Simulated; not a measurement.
**HfO2 (Fm-3m): the dielectric response against the k mesh**

Aim: how dense a k mesh do ε∞ and the zone-centre modes of HfO2 (Fm-3m) need?

Method: DFT PBEsol, scalar-relativistic, plane waves, PAW; PAW set soft_1.

### 1. Starting point

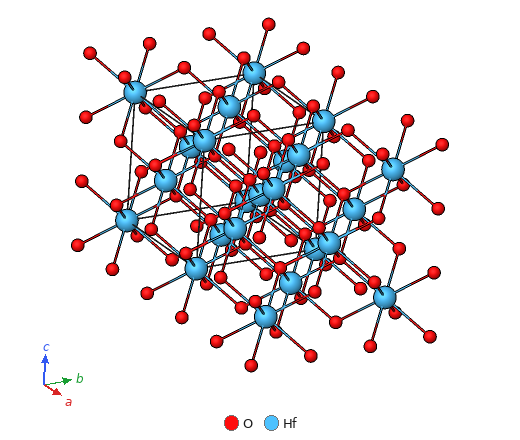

The starting structure, seen slightly off an axis (oxygen red, hafnium blue). 2×1×1 cells are drawn. This picture shows the conventional cell, with its axes. Some periodic images of atoms are drawn too.

### 2. A rough relaxation first

The start is far from rest, so a relaxation with loose tolerances brings it close first.

The input, input.yaml:

```yaml
crystal:
  lattice:
    - [0.0, 2.5575, 2.5575]
    - [2.5575, 0.0, 2.5575]
    - [2.5575, 2.5575, 0.0]
  atoms:
    - { symbol: O, position: [0.25, 0.25, 0.25] }
    - { symbol: O, position: [0.75, 0.75, 0.75] }
    - { symbol: Hf, position: [0.0, 0.0, 0.0] }
kpoints:
  mp_grid: { grid: [6, 6, 6] }
hamiltonian:
  xc: pbesol
  pseudopotentials: { kind: paw, paw: { folder: soft_1 }, xc_functional: pbe }
scf:
  occupations: { method: gaussian, width: 0.1 }
output:
  forces: true
  stress: true
  eigenvalues: true
relax:
  adjacent_minimum: "off"
  f_tol: 0.05
  max_steps: 80
  cell: { stress_tol: 0.5 }
```

The run is started by

```
$ dft run input.yaml --threads 4 --pin off --max-ram 10240MiB --backend cpu --events-out ev --progress --plain --runs-dir out
```

Numbers of over 12 decimals in the logs are rounded to 6 here.

Output:

```text
The last accepted step is kept in <dir> (removed where the run ends without a failure and the disk answers)
Engine: dft, x86_64-unknown-linux-gnu
Pseudopotentials: kind: paw
Pseudopotential: O, paw, valence charge 6, recommended cutoff 420 eV (normal), soft_1/O.paw
Pseudopotential: Hf, paw, valence charge 26, recommended cutoff 420 eV (normal), soft_1/Hf.paw
Functional definition: PBEsol
[...]
F+E_penalty+E_count = -16725.85042707 eV   max|allowed force component| = 5.108e-18 eV/Å   (the final SCF, on the basis selected at the relaxed cell)
  cell:  # Å, volume = 32.1403 Å³
    - [0, 2.523520, 2.523520]
    - [2.523520, 0, 2.523520]
    - [2.523520, 2.523520, 0]
  atoms:
    - { symbol: O, position: [0.250000, 0.250000, 0.250000] }
    - { symbol: O, position: [0.750000, 0.750000, 0.750000] }
    - { symbol: Hf, position: [0, 0, 0] }
[key lines of the parts left out:]
SCF converged after 5 iterations
Free energy (F): -16725.850427 eV
Fermi energy:    16.781225 eV
P = ⅓ Tr σ = -0.3897 GPa (-3.897 kbar)
```

Run time: 0.75 s. Hardware: 4 threads of AMD EPYC 9B45 (Zen 5), shared host; peak memory 0.37 GiB; 1.9 s of CPU time.

The steps of the relaxation:

```
step  energy less that of the first step (eV)  largest force component (eV/Å)  pressure (GPa)  volume (Å³)
   1                                   0.0000                          0.0000          -10.09        33.46
   2                                  -0.0473                          0.0000            2.67        31.81
   3                                  -0.0485                          0.0000           -0.17        32.14
  4*                                  -0.0443                          0.0000           -0.39        32.14
```

Relaxation steps marked * repeat the geometry before them on a plane-wave basis chosen anew for their cell, so energy and pressure can jump there.

Forces are held to the 48 operations that the run works with; a distortion that breaks them can't arise in this run.

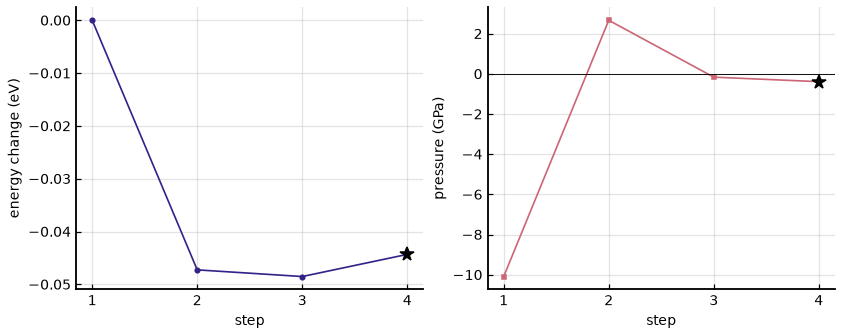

Energy and pressure along the relaxation. Stars mark steps on a basis chosen anew.

| conventional cell, symmetrised | before | after | change |
| --- | --- | --- | --- |
| a (Å) | 5.115 | 5.047 | -1.3 % |
| b (Å) | 5.115 | 5.047 | -1.3 % |
| c (Å) | 5.115 | 5.047 | -1.3 % |
| volume (Å³/atom) | 11.15 | 10.71 | -3.9 % |

Final coordinates:

```xyz
3
Lattice="0.0000 2.5235 2.5235 2.5235 0.0000 2.5235 2.5235 2.5235 0.0000" Properties=species:S:1:pos:R:3 pbc="T T T"
O     1.2618    1.2618    1.2618
O     3.7853    3.7853    3.7853
Hf    0.0000    0.0000    0.0000
```

A gap read on the k-mesh alone can miss the band edges.

Numbers from this step:

| Property | Result |
| --- | --- |
| pressure | -0.3897 GPa |
| gap on the k-mesh | 3.684 eV |
| volume per atom | 10.71 Å³ |

In this step the volume went from 11.15 to 10.71 Å³/atom.

### 3. Bringing the structure to rest

Harmonic phonons are second derivatives at a point where the forces vanish, and they are wanted at zero stress, so atoms and cell are relaxed first.

input.yaml, the sections that differ from step 2:

```yaml
crystal:
  lattice:
    - [0.0, 2.5235197304, 2.5235197304]
    - [2.5235197304, 0.0, 2.5235197304]
    - [2.5235197304, 2.5235197304, 0.0]
  atoms:
    - { symbol: O, position: [0.25, 0.25, 0.25] }
    - { symbol: O, position: [0.75, 0.75, 0.75] }
    - { symbol: Hf, position: [0.0, 0.0, 0.0] }
kpoints:
  mp_grid: { grid: [8, 8, 8] }
scf:
  occupations: { method: gaussian, width: 0.02 }
relax:
  adjacent_minimum: "off"
  f_tol: 0.005
  max_steps: 80
  cell: { stress_tol: 0.05 }
# hamiltonian, output: as in step 2
```

Output:

```text
[...]
Crystal: 3 atoms, lattice volume = 32.140 Å³
Basis set: ecut = 420 eV, 609 PW (Γ), exchange–correlation on 48×48×48 points (8 copies of the dense FFT grid, shifted against one another)
Bands: 23, of which v1, the nominal top of the filled ones, is band 19 counted from 1 (18 counted from 0)
Symmetry: 48 space group operations
[...]
k-points: 29 of 512
[...]
k-point 28: bands = [... 15 lower, 12.3095, 12.3095, 13.4781, 14.7527, 19.7363, 20.1000, 22.1272, 22.1272]
--- Relaxed structure (3 steps of the walk, 3 accepted, 1 SCFs on fresh bases) ---
[...]
cell:  # Å, volume = 32.0936 Å³
    - [0, 2.522296, 2.522296]
    - [2.522296, 0, 2.522296]
    - [2.522296, 2.522296, 0]
  atoms:
    - { symbol: O, position: [0.25, 0.25, 0.25] }
    - { symbol: O, position: [0.750000, 0.750000, 0.750000] }
    - { symbol: Hf, position: [0, 0, 0] }
[key lines of the parts left out:]
SCF converged after 4 iterations
Free energy (F): -16725.850651 eV
Fermi energy:    16.811191 eV
P = ⅓ Tr σ = -0.0114 GPa (-0.114 kbar)
```

It took 0.9 s on 4 threads; peak memory 0.39 GiB; 2.5 s of CPU time.

Little changed from the start: no atom moved by 0.005 Å and no cell edge by 0.1 %.

Numbers from this step:

```
pressure          : -0.01139 GPa
gap on the k-mesh : 3.688 eV
volume per atom   : 10.70 Å³
```

In this step the volume went from 10.71 to 10.70 Å³/atom.

### 4. Tight relaxation

Phonons need small forces and stress, so the relaxation is finished with tight tolerances on 8×8×8 k points.

input.yaml, the sections that differ from step 3:

```yaml
crystal:
  lattice:
    - [0.0, 2.5222959953, 2.5222959953]
    - [2.5222959953, 0.0, 2.5222959953]
    - [2.5222959953, 2.5222959953, 0.0]
  atoms:
    - { symbol: O, position: [0.25, 0.25, 0.25] }
    - { symbol: O, position: [0.75, 0.75, 0.75] }
    - { symbol: Hf, position: [0.0, 0.0, 0.0] }
scf:
  occupations: { method: fixed }
relax:
  adjacent_minimum: "off"
  f_tol: 0.001
  max_steps: 60
  cell: { stress_tol: 0.01 }
# kpoints, hamiltonian, output: as in step 3
```

Output:

```text
[...]
Crystal: 3 atoms, lattice volume = 32.094 Å³
Basis set: ecut = 420 eV, 609 PW (Γ), exchange–correlation on 48×48×48 points (8 copies of the dense FFT grid, shifted against one another)
Bands: 23, of which v1, the nominal top of the filled ones, is band 19 counted from 1 (18 counted from 0)
[... 1 set-up line as in the run before ...]
[...]
k-points: 29 of 512
[...]
k-point 28: bands = [... 15 lower, 12.3103, 12.3103, 13.4790, 14.7536, 19.7374, 20.1012, 22.1286, 22.1286]
--- Relaxed structure (2 steps of the walk, 2 accepted, 1 SCFs on fresh bases) ---
[...]
cell:  # Å, volume = 32.0920 Å³
    - [0, 2.522254, 2.522254]
    - [2.522254, 0, 2.522254]
    - [2.522254, 2.522254, 0]
  atoms:
    - { symbol: O, position: [0.250000, 0.250000, 0.250000] }
    - { symbol: O, position: [0.750000, 0.750000, 0.750000] }
    - { symbol: Hf, position: [0, 0, 0] }
[key lines of the parts left out:]
SCF converged after 6 iterations
Free energy (F): -16725.850658 eV
Fermi energy:    14.968270 eV
P = ⅓ Tr σ = 0.0017 GPa (0.017 kbar)
```

It took 0.67 s on 4 threads; peak memory 0.39 GiB.

Little changed from the start: no atom moved by 0.005 Å and no cell edge by 0.1 %.

This step gave:

| Quantity | Value |
| --- | --- |
| pressure | 0.001682 GPa |

The forces vanish by symmetry and the pressure is 0.002 GPa, within the tolerances set. The cell now holds 10.70 Å³/atom.

### 5. Response on one mesh, 4×4×4

The force constants come from the linear response of the density to a displacement.

The response is solved on 4×4×4 k points.

input.yaml, the sections that differ from step 4:

```yaml
crystal:
  lattice:
    - [0.0, 2.5222544364, 2.5222544364]
    - [2.5222544364, 0.0, 2.5222544364]
    - [2.5222544364, 2.5222544364, 0.0]
  atoms:
    - { symbol: O, position: [0.25, 0.25, 0.25] }
    - { symbol: O, position: [0.75, 0.75, 0.75] }
    - { symbol: Hf, position: [0.0, 0.0, 0.0] }
kpoints:
  mp_grid: { grid: [4, 4, 4] }
output:
  eigenvalues: true
phonons:
  method: dfpt
  dielectric: true
  rigid_motions: translations
  field_mesh: kpoints
# hamiltonian, scf: as in step 4
# relax: removed
```

Output:

```text
[...]
Crystal: 3 atoms, lattice volume = 32.092 Å³
Basis set: ecut = 420 eV, 609 PW (Γ), exchange–correlation on 48×48×48 points (8 copies of the dense FFT grid, shifted against one another)
Bands: 23, of which v1, the nominal top of the filled ones, is band 19 counted from 1 (18 counted from 0)
[... 1 set-up line as in the run before ...]
k-points: 18 of 64 (irreducible under 4 space group operations, time reversal used)
[...]
SCF iter   1: F=—  HF=-16726.433309 eV  |F-HF|=—  |Δ(HF+E_count)|=         —  Δρ=9.04e-2  dr2=1.92e0  ethr=3.10e-3  ⟨swp⟩=4.1  Hψ=1355  notcnv=0  defer=36
[...]
SCF iter   9: F=-16725.849059 eV  HF=-16725.849059 eV  |F-HF|=3.64e-12  |Δ(HF+E_count)|=   1.28e-9  Δρ=3.59e-7  dr2=2.65e-11  ethr=1.00e-12  ⟨swp⟩=8.3  Hψ=2799  notcnv=0
SCF 1 converged in 9 iterations: F = -16725.849059 eV  dr2 = 2.65e-11
[...]
NSCF: frozen V_eff on 1 k-points
DFPT response loops at Γ: preconditioner auto → none (the input reference at scf.mixing.eps_inf says where Resta's filter doesn't serve); β = 0.50; Broyden in place of MSR1
WARN: field response: the 4×4×4 k-mesh looks too coarse for the field response at k = (0.0000, 0.0000, 0.0000), direct gap 4.441 eV: take ε∞, Z* and everything formed from them as unconverged in the mesh. The response there varies over an interband length of 1.14 Å as this mesh's differences read it, which a coarse mesh reads short; the mesh's real-space period, 14.3 Å, is under 14 times that, 16.0 Å: field_mesh: auto, beside no phonons.dynamical_quadrupoles, solves it inside a basis that this mesh spans and, under method: fd, where it gets none, on a denser mesh; else type a denser kpoints.mp_grid, and compare
SCF converged after 9 iterations
Free energy (F): -16725.849059 eV
[...]
Internal energy: -16725.849059 eV  (E = F + TS)
E sigma→0 (E₀):  -16725.849059 eV
Fermi energy:    14.968713 eV
[...]
--- Band table (eV; the first three rows and the last of 18) ---
  k-point 0: bands = [... 15 lower, 9.4162, 14.3347, 14.3347, 14.3347, 18.7759, 18.7759, 20.6748, 25.5707]
  k-point 1: bands = [... 15 lower, 10.8980, 12.9272, 13.4939, 13.4939, 19.5348, 19.5348, 21.9328, 24.2585]
  k-point 2: bands = [... 15 lower, 11.7960, 12.1676, 13.0894, 13.0894, 19.5331, 19.5331, 22.0555, 23.8039]
  k-point 17: bands = [... 15 lower, 12.3107, 12.3107, 13.4793, 14.7540, 19.7375, 20.1011, 22.1286, 22.1286]
--- Phonons (Γ-DFPT): 2 representative perturbations + reference, on 18 of 64 k-points (Σ response iterations 7) ---
  k mesh reduced under 4 symmetry operations, with k and −k counted as one. Each operation leaves every solved perturbation unchanged. A smaller set is not considered because the run solves the response to a homogeneous field
  ASR residual: 1.317e-4 → 0.000e0 eV/Å²; symmetrization residual: 5.120e-6 eV/Å²
  ASR residual per site (eV/Å²): 1.32e-4 1.32e-4 1.44e-6
  Γ frequencies (cm⁻¹): 0.00 0.00 0.00 235.30 235.30 235.30 579.96 579.96 579.96
  ε∞ (high-frequency dielectric tensor):
        5.182076    -0.000000     0.000000
        0.000000     5.182076     0.000000
        0.000000     0.000000     5.182076
  ε⁰ (static dielectric tensor: ions relaxed, cell fixed):
       36.757698    -0.000000    -0.000000
       -0.000000    36.757698     0.000000
       -0.000000     0.000000    36.757698
  ε⁰ − ε∞ (ionic part):
       31.575623    -0.000000    -0.000000
       -0.000000    31.575623     0.000000
       -0.000000     0.000000    31.575623
  softest optical mode at Γ: 235.30 cm⁻¹; the repairs (sum rule, projections) moved no ω² at Γ by more than (1.74 cm⁻¹)²
  Born effective charges Z* (e; rows j = field, columns β = displacement):
    site 0:
        -2.78102    0.00000   -0.00000
        -0.00000   -2.78102    0.00000
        -0.00000    0.00000   -2.78102
    site 1:
        -2.78102    0.00000    0.00000
        -0.00000   -2.78102   -0.00000
         0.00000   -0.00000   -2.78102
    site 2:
         5.56204   -0.00000    0.00000
         0.00000    5.56204    0.00000
        -0.00000    0.00000    5.56204
  Z* charge neutrality: 1.017e-5 e pre-enforcement
  k-mesh period / interband length: 14.3 Å / 1.14 Å = 12.49 at k = (0.0000, 0.0000, 0.0000), direct gap 4.441 eV — UNDER 14: by this measure the k-mesh is too coarse for the response
  optical modes at Γ without the LO–TO term, one row a degenerate level:
      ω (cm⁻¹)  modes    IR ((D/Å)²/amu)
        235.30      3            78.9122
        579.96      3             0.0000
  optical modes at Γ + LO–TO along q̂ = [1.0000, 0.0000, 0.0000]:
      ω (cm⁻¹)  modes    IR ((D/Å)²/amu)
        235.30      2            52.6081
        579.96      3             0.0000
        626.67      1            26.3041
  optical modes at Γ + LO–TO along q̂ = [0.0000, 1.0000, 0.0000]:
      ω (cm⁻¹)  modes    IR ((D/Å)²/amu)
        235.30      2            52.6081
        579.96      3             0.0000
        626.67      1            26.3041
  optical modes at Γ + LO–TO along q̂ = [0.0000, 0.0000, 1.0000]:
      ω (cm⁻¹)  modes    IR ((D/Å)²/amu)
        235.30      2            52.6081
        579.96      3             0.0000
        626.67      1            26.3041
```

Wall time 1.3 s (4 threads); peak memory 0.47 GiB.

Numbers from this step:

```yaml
gap_on_the_k_mesh: 3.687 eV
sum_rule_residual_before_enforcement: 1.32e-4 eV/Å²
miss_of_the_charge_sum_rule: 1.02e-5 e
point_group: m-3m
highest_optical_mode_at_the_zone_centre_no_lo_to_term: 580.0 cm⁻¹
lowest_optical_zone_centre_mode: 235.3 cm⁻¹
mean_high_frequency_dielectric_constant: 5.182
largest_born_charge_third_of_the_trace: 5.562 e
mean_static_dielectric_constant: 36.76
top_of_the_zone_centre_spectrum_with_the_field: 626.7 cm⁻¹
```

Without the LO-TO term the lowest optical mode is real, 235 cm⁻¹, and the highest lies at 580.0 cm⁻¹.

### 6. Response on one mesh, 16×16×16

The response is solved on 16×16×16 k points.

input.yaml: that of step 5 with these lines changed.

```diff
@@ -10,3 +10,3 @@
 kpoints:
-  mp_grid: { grid: [4, 4, 4] }
+  mp_grid: { grid: [16, 16, 16] }
 hamiltonian:
```

Output:

```text
[...]
Crystal: 3 atoms, lattice volume = 32.092 Å³
Basis set: ecut = 420 eV, 609 PW (Γ), exchange–correlation on 48×48×48 points (8 copies of the dense FFT grid, shifted against one another)
Bands: 23, of which v1, the nominal top of the filled ones, is band 19 counted from 1 (18 counted from 0)
[... 1 set-up line as in the run before ...]
k-points: 621 of 4096 (irreducible under 4 space group operations, time reversal used)
[...]
optical modes at Γ + LO–TO along q̂ = [1.0000, 0.0000, 0.0000]:
      ω (cm⁻¹)  modes    IR ((D/Å)²/amu)
[...]
optical modes at Γ + LO–TO along q̂ = [0.0000, 1.0000, 0.0000]:
      ω (cm⁻¹)  modes    IR ((D/Å)²/amu)
[...]
617.15      1            26.3147
  optical modes at Γ + LO–TO along q̂ = [0.0000, 0.0000, 1.0000]:
      ω (cm⁻¹)  modes    IR ((D/Å)²/amu)
        236.33      2            52.6294
        580.26      3             0.0000
        617.15      1            26.3147
[key lines of the parts left out:]
SCF converged after 10 iterations
Free energy (F): -16725.850638 eV
Fermi energy:    14.968265 eV
```

Elapsed: 25 s, on 4 threads; peak memory 2 GiB.

This step gave:

```
gap on the k-mesh                                       : 3.688 eV
sum-rule residual before enforcement                    : 1.19e-5 eV/Å²
miss of the charge sum rule                             : 9.70e-6 e
highest optical mode at the zone centre (no LO-TO term) : 580.3 cm⁻¹
lowest optical zone-centre mode                         : 236.3 cm⁻¹
mean high-frequency dielectric constant                 : 5.381
largest Born charge (third of the trace)                : 5.563 e
mean static dielectric constant                         : 36.69
top of the zone-centre spectrum with the field          : 617.1 cm⁻¹
```

Without the LO-TO term the lowest optical mode is real, 236 cm⁻¹, and the highest lies at 580.3 cm⁻¹.

Between step 5 and this run (k-mesh 16×16×16 and k divisions 16) the value for the mean high-frequency dielectric constant moves from 5.18 to 5.38 (+4 %).

### 7. All members side by side

The members are set side by side, also those not shown above.

One cell throughout; the field response is solved on the k mesh of the run itself. The response against the k mesh:

```csv
k divisions along a1,ε∞,ε0,"largest Born charge in size, a third of the trace (e)","top mode with the field, highest of q along x, y and z (cm⁻¹)",mode 7 T2g (cm⁻¹)
4,5.182,36.76,5.562,626.7,580
6,5.365,36.68,5.563,617.9,580.2
8,5.38,36.7,5.563,617.2,580.2
10,5.381,36.69,5.563,617.2,580.2
12,5.381,36.69,5.563,617.2,580.3
14,5.381,36.69,5.563,617.1,580.3
16,5.381,36.69,5.563,617.1,580.3
```

### 8. Summary of results

| Property | Result |
| --- | --- |
| members | 7 |
| last mode of the table (no LO-TO term), 4 k divisions | 580.0 cm⁻¹ |
| last mode of the table (no LO-TO term), 16 k divisions | 580.3 cm⁻¹ |

What this shows: ε∞ goes from 5.18 at 4 divisions to 5.38 at 16; from 6 divisions on it stays within 1 % of the last value. The highest mode without the field stays within 1 cm⁻¹ of its last value from 4 divisions on. The top mode with the field moves by -9.5 cm⁻¹ over the series. With bars of 1 % on ε∞ and 1 cm⁻¹ on this mode, ε∞ needs the denser mesh. These are harmonic frequencies at zero temperature: anharmonic shifts, linewidths and thermal expansion are left out. Spin-orbit coupling is left out, which can matter for the heavy elements here. The PAW files were made for PBE; the program adapts parts of them to the functional of the run, but their partial waves stay those of PBE, an approximation that was not tested in this session. Only the zone centre was solved, so an instability at another wavevector cannot show here. The cubic phase of this oxide is a high-temperature one, known to be unstable at zero temperature to an oxygen mode at X.

[Logs are printed without paths, hosts, clocks, repeated set-up lines and the standing remarks that a program may print on its own settings, such as how far it seeks lower states.]

[Hosts, paths, dates, database ids (printed as entryN), source tags and the programs' standing remarks are cut or masked in the printed files.]
